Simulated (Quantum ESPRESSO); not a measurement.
# BaF2 (Frankdicksonite): from Born charge to LO-TO splitting

Wanted: the LO mode of BaF2 (Frankdicksonite) from the TO mode and the field response.

Method: DFT LDA, scalar-relativistic, plane waves, PseudoDojo norm-conserving pseudopotentials, in Quantum ESPRESSO 7.5.

## Step 1: Set-up

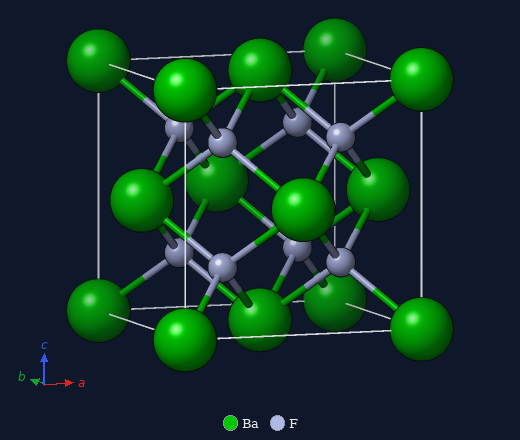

Start, viewed slightly off an axis; barium green, fluorine light blue. This picture shows the conventional cell, with its axes. Some periodic images of atoms are drawn too.

This is the cell after its relaxation at this level of theory, not the database cell from which that began.

## Step 2: What the response run gave

A linear-response run on the relaxed cell, with the response to an electric field; only its zone-centre results are used. Cutoff 92 Ry, k mesh 8×8×8.

What it wrote:

```text
[banners, grids, parts of the stress and lines that vanish by symmetry left out]
Program PHONON v.7.5
     Reading xml data from directory:

[...]
Exchange-correlation= PW
                           (   1   4   0   0   0   0   0)
[...]
kinetic-energy cut-off    =      92.0000  Ry
     charge density cut-off    =     368.0000  Ry
     convergence threshold     =      1.0E-18
[...]
Exchange-correlation= PW
                           (   1   4   0   0   0   0   0)
[...]
q = (   0.0000000   0.0000000   0.0000000 )
     49 Sym.Ops. (with q -> -q+G )
     G cutoff = 1222.4457  (  44735 G-vectors)     FFT grid: ( 50, 50, 50)
     number of k points=    29
[...]
Mode symmetry, O_h (m-3m)  point group:
[...]
Dielectric constant
[...]
End of electric fields calculation
          Dielectric constant in cartesian axis
          (       2.449200150      -0.000000000       0.000000000 )
          (       0.000000000       2.449200150      -0.000000000 )
          (       0.000000000      -0.000000000       2.449200150 )
          Effective charges (d Force / dE) in cartesian axis without acoustic sum rule applied (asr)
           atom    1  Ba    Mean Z*:        2.61733
      Ex  (        2.61733        0.00000       -0.00000 )
      Ey  (        0.00000        2.61733       -0.00000 )
      Ez  (       -0.00000       -0.00000        2.61733 )
           atom    2  F     Mean Z*:       -1.30882
      Ex  (       -1.30882        0.00000        0.00000 )
      Ey  (        0.00000       -1.30882        0.00000 )
      Ez  (        0.00000        0.00000       -1.30882 )
           atom    3  F     Mean Z*:       -1.30882
      Ex  (       -1.30882        0.00000       -0.00000 )
      Ey  (       -0.00000       -1.30882       -0.00000 )
      Ez  (       -0.00000       -0.00000       -1.30882 )
          Effective charges Sum: Mean:       -0.00030
[...]
Effective charges (d Force / dE) in cartesian axis with asr applied:
           atom    1  Ba    Mean Z*:        2.61744
[...]
atom    2  F     Mean Z*:       -1.30872
[...]
atom    3  F     Mean Z*:       -1.30872
[...]
Representation #   1 modes #   1   2   3
[...]
End of self-consistent calculation
     Convergence has been achieved
     Representation #   2 modes #   4   5   6
[...]
End of self-consistent calculation
     Convergence has been achieved
     Representation #   3 modes #   7   8   9
[...]
End of self-consistent calculation
     Convergence has been achieved
[...]
Dielectric constant in cartesian axis
          (       2.449200150      -0.000000000       0.000000000 )
          (       0.000000000       2.449200150      -0.000000000 )
          (       0.000000000      -0.000000000       2.449200150 )
          Effective charges (d Force / dE) in cartesian axis without acoustic sum rule applied (asr)
           atom    1  Ba    Mean Z*:        2.61733
      Ex  (        2.61733        0.00000       -0.00000 )
      Ey  (        0.00000        2.61733       -0.00000 )
      Ez  (       -0.00000       -0.00000        2.61733 )
           atom    2  F     Mean Z*:       -1.30882
      Ex  (       -1.30882        0.00000        0.00000 )
      Ey  (        0.00000       -1.30882        0.00000 )
      Ez  (        0.00000        0.00000       -1.30882 )
           atom    3  F     Mean Z*:       -1.30882
      Ex  (       -1.30882        0.00000       -0.00000 )
      Ey  (       -0.00000       -1.30882       -0.00000 )
      Ez  (       -0.00000       -0.00000       -1.30882 )
          Effective charges Sum: Mean:       -0.00030
[...]
Effective charges (d Force / dE) in cartesian axis with asr applied:
           atom    1  Ba    Mean Z*:        2.61744
[...]
atom    2  F     Mean Z*:       -1.30872
[...]
atom    3  F     Mean Z*:       -1.30872
[...]
q = (    0.000000000   0.000000000   0.000000000 )
[...]
freq (    1) =      -0.043186 [THz] =      -1.440519 [cm-1]
     freq (    2) =      -0.043186 [THz] =      -1.440519 [cm-1]
     freq (    3) =      -0.043186 [THz] =      -1.440519 [cm-1]
     freq (    4) =       6.060514 [THz] =     202.156992 [cm-1]
     freq (    5) =       6.060514 [THz] =     202.156992 [cm-1]
     freq (    6) =       6.060514 [THz] =     202.156992 [cm-1]
     freq (    7) =       7.755982 [THz] =     258.711726 [cm-1]
     freq (    8) =       7.755982 [THz] =     258.711726 [cm-1]
     freq (    9) =       7.755982 [THz] =     258.711726 [cm-1]
[...]
Mode symmetry, O_h (m-3m)  point group:
     freq (   1-   3) =         -1.4  [cm-1]   --> T_1u G_15  G_4- I
     freq (   4-   6) =        202.2  [cm-1]   --> T_1u G_15  G_4- I
     freq (   7-   9) =        258.7  [cm-1]   --> T_2g G_25' G_5+ R

   JOB DONE.
```

| quantity | value |
| --- | --- |
| cell volume Ω (Å³) | 55.636 |
| mass of Ba (u) | 137.327 |
| mass of F (u) | 18.998 |
| Born charge of Ba, raw (e) | 2.617 |
| Born charge of F, raw (e) | -1.309 |
| ε∞ | 2.449 |
| ω(TO) after the sum rule (cm⁻¹) | 202.2 |

## Step 3: The calculation

The charges must sum to zero over the cell; taking off their mean, 0.000 e, leaves Z* = 2.617 e on Ba. In the polar mode Ba moves against the two F, so the reduced mass is μ = 137.33 × 38.00 / 175.32 = 29.762 u.

A longitudinal wave builds up a field that adds to the restoring force: ω(LO)² = ω(TO)² + 4π Z*² / (μ Ω ε∞), in Hartree atomic units. With μ = 54253 electron masses and Ω = 375.45 bohr³ the second term is 1.7256e-06 Ha², or 83123 cm⁻² (1 Ha = 219474.6 cm⁻¹).

So ω(LO) = √(40877 + 83123) = 352.1 cm⁻¹, and by the Lyddane-Sachs-Teller relation ε₀ = ε∞ (ω(LO)/ω(TO))² = 7.43.

## Step 4: Check against the program

The analysis program adds the same non-analytic term to the full matrix, here for q along (1 0 0).

What it wrote:

```text
[banners, grids, parts of the stress and lines that vanish by symmetry left out]
[banner, memory and clock lines left out]
Program DYNMAT v.7.5

     Reading Dynamical Matrix from file g.dyn
     ...Force constants read
     ...epsilon and Z* read

     Polarizability (A^3 units)
     multiply by 0.674278 for Clausius-Mossotti correction
         6.416145    0.000000    0.000000
        -0.000000    6.416145   -0.000000
         0.000000   -0.000000    6.416145

     IR activities are in (D/A)^2/amu units

# mode   [cm-1]    [THz]      IR
    1      0.00    0.0000    0.0000
    2      0.00    0.0000    0.0000
[...]
8    258.73    7.7566    0.0000
    9    352.14   10.5568    5.3108

[end of the log left out, with the tail of the file of modes that dynmat.x writes under the same name]
```

ε₀ comes from the program's run without a direction of q.

| quantity | by hand | program |
| --- | --- | --- |
| ω(LO) (cm⁻¹) | 352.1 | 352.1 |
| ε₀ | 7.43 | 7.43 |

## Step 5: Results

```yaml
to_mode: 202.2 cm⁻¹
lo_mode: 352.1 cm⁻¹
static_dielectric_constant: 7.430
```

In words: The LO mode of BaF2 (Frankdicksonite) lies at 352 cm⁻¹, 150 cm⁻¹ above the TO mode; the formula meets the program within 0.1 cm⁻¹, as it must for a cubic crystal with one polar mode. ω(LO)² − ω(TO)² goes with Z*²/ε∞: an error of 5 % in ε∞ would move the LO mode by 5.7 cm⁻¹, and semilocal functionals tend to overestimate ε∞. These are harmonic values at zero temperature, at the volume of this functional, for the structure held cubic; stability elsewhere in the zone is no part of this calculation.

Wall times in the study that this comes from, which may hold more runs than are used here (LDA, BaF2, 3 atoms, k-mesh 8×8×8, cutoff 92 Ry), on shared hosts:

| program | run | hardware | runs | wall time |
| --- | --- | --- | --- | --- |
| Quantum ESPRESSO's pw.x | SCF | 4 MPI ranks of Arm Neoverse V1 | 1 | 16 s |
| Quantum ESPRESSO's ph.x | phonons by linear response | 4 MPI ranks of Arm Neoverse V1 | 1 | 6.5 min |
| Quantum ESPRESSO's dynmat.x | zone-centre modes, IR and Raman | 1 thread of Arm Neoverse V1 | 2 | 0.46 s each |

Each time is that of one step. Some steps read the files of earlier runs, which need not all be listed here.

[Host names and launcher messages were left out of these logs when they were recorded.]

[Logs are printed without paths, hosts, clocks, repeated set-up lines and the standing remarks that a program may print on its own settings, such as how far it seeks lower states.]

[Hosts, paths, dates, database ids (printed as entryN), source tags and the programs' standing remarks are cut or masked in the printed files.]
